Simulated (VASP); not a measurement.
# Density of states of Mo₃Si

Mo₃Si in the cubic space group Pm3̄n, with a = 4.879 Å. Computed with r²SCAN+rVV10 in VASP (8 × 8 × 8 k-points). The cell was relaxed with r²SCAN+rVV10. Zero is the Fermi level.

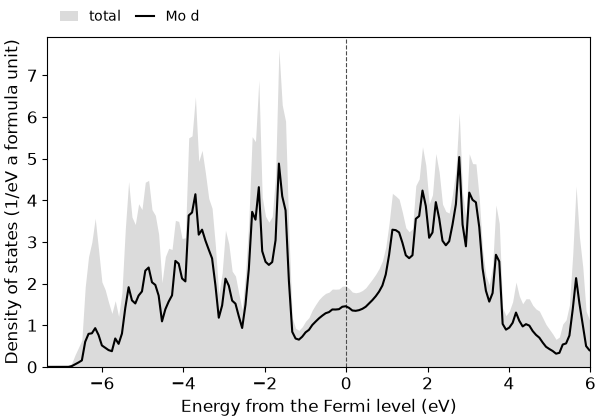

The density of states at the Fermi level is 1.9 per eV and formula unit; within 0.3 eV of it the states are mostly Mo d (about 75 %). By $\gamma = \pi^2 k_B^2 N(E_F)/3$ this means an electronic heat capacity of 4.6 mJ/(mol K²) times the temperature, before electron–phonon coupling raises it. From about −6.7 eV up to zero the filled states follow one another without a break and hold 20 electrons a formula unit; taken together they are mostly Mo d (about 60 %). The run's other 26 electrons a formula unit lie deeper. The curves by orbital and the shares of the total count only what lies inside spheres round the atoms; the rest lies between them. The run leaves out spin–orbit coupling, which splits some of these states by up to a few tenths of an eV.

Cost of the run (VASP, SCF and DOS, r2SCAN+rVV10, SiMo3, 8 atoms, k-mesh 8×8×8, cutoff 400 eV): 1.7 min of wall time on 4 MPI ranks of Intel Xeon Platinum 8488C (Sapphire Rapids), shared host.
